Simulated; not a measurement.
SnBH4: single-point calculation

System: SnBH4, multiplicity 2.
Method: UKS wB97M-V/def2-TZVPP.

The geometry comes from this level: PBE0-D4/def2-TZVP.

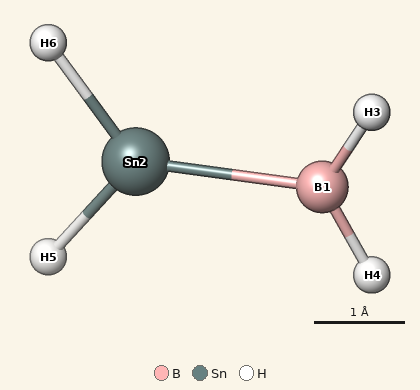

*The input geometry (ball-and-stick view, seen at an oblique angle; atoms are numbered from 1 in the order of the input). Sticks mark near contacts.*

Bond lengths as drawn: B–H 1.19 Å, B–Sn 2.15 Å and H–Sn 1.71 Å.

Summary

- outcome: converged
- total energy: −6568.9211 eV
- ⟨S²⟩: 0.752
- SCF solution under orbital rotations: stable
- hardware: 2 threads of Arm Neoverse V1, 95 GiB of memory available, shared host
- wall time: 10 s (CPU time 19 s)
- peak memory: 0.4 GiB

Input
```yaml
crystal:
  periodic: [false, false, false]
  atoms:
    - {symbol: B, position_ang: [0.083287, -1.205978, 0.167686]}
    - {symbol: Sn, position_ang: [-0.063382, 0.917747, -0.127609]}
    - {symbol: H, position_ang: [-0.162922, -1.649426, 1.245978]}
    - {symbol: H, position_ang: [0.407233, -1.888147, -0.754098]}
    - {symbol: H, position_ang: [0.243090, 1.755809, -1.582152]}
    - {symbol: H, position_ang: [-0.507304, 2.069996, 1.050195]}
basis:
  gaussian: {orbitals: def2-TZVPP}
magnetization: {spin_polarized: true, initial_magnetization: 1}
hamiltonian: {xc: {name: wB97M-V}}
```

Launch command:
```bash
dft run in.yaml --threads 2 --pin off --events-out ev --progress --plain --max-ram 4352MiB
```

What the program printed
```
Functional definition: wB97M-V
  name "wB97M-V"
  cite "Mardirossian & Head-Gordon, J. Chem. Phys. 144, 214110 (2016) doi:10.1063/1.4952647"
  cite "Becke, J. Chem. Phys. 107, 8554 (1997) doi:10.1063/1.475007"
  cite "Vydrov & Van Voorhis, J. Chem. Phys. 133, 244103 (2010) doi:10.1063/1.3521275"
  # Of w^i u^j: cxij and so on, Table III.
  parameter omega = 0.3/bohr
  parameter cx = 0.15
  parameter cx01 = 1.007
  parameter cx10 = 0.259
  parameter css00 = 0.443
  parameter css04 = -1.437
  parameter css10 = -4.535
  parameter css20 = -3.390
  parameter css43 = 4.278
  parameter cos00 = 1.000
  parameter cos10 = 1.358
  parameter cos20 = 2.924
  parameter cos21 = -8.812
  parameter cos60 = -1.390
  parameter cos61 = 9.142
  parameter b = 6.0
  parameter c = 0.01
  gx(w, u) = 1 - cx + cx01*u + cx10*w
  gss(w, u) = css00 + css04*u^4 + css10*w + css20*w^2 + css43*w^4*u^3
  gos(w, u) = cos00 + cos10*w + (cos20 + cos21*u)*w^2 + (cos60 + cos61*u)*w^6
  exchange = spin_sum(e_x_unif_sr(omega)*gx(b97_w, b97_u_x)) + cx*exact_x_sr(omega) + exact_x_lr(omega)
  correlation = spin_sum(e_c_pw_mod_same_spin*gss(b97_w, b97_u_same))
      + integral(e_c_pw_mod_opposite_spin*gos(b97_w_opposite, b97_u_opposite)) + vv10(b, c)
837 factors; their error is unknown
214 factors; integrals over basis functions are off by at most 1.3e-5 eV
mean field evaluation 1: about -6567.3561 eV, gradient 1.5e1 eV
mean field evaluation 2: about -6568.2291 eV, gradient 1.1e1 eV
mean field evaluation 4: about -6568.8640 eV, gradient 5.7e-1 eV
mean field evaluation 8: about -6568.8834 eV, gradient 3.4e-2 eV
mean field evaluation 16: about -6568.9210 eV, gradient 4.8e-5 eV
mean field -6568.92101061 eV, -241.4033945653 hartree, gradient 4.8e-5 eV, S^2 0.752059; 0 other end points of the search recorded, 0 dependent functions left out
reference -6568.92106698 eV, -241.4033966370 hartree; 16, 15 occupied and 121, 122 virtual orbitals, 837 factors
Total energy: -6568.92106698 eV, -241.4033966370 hartree
```
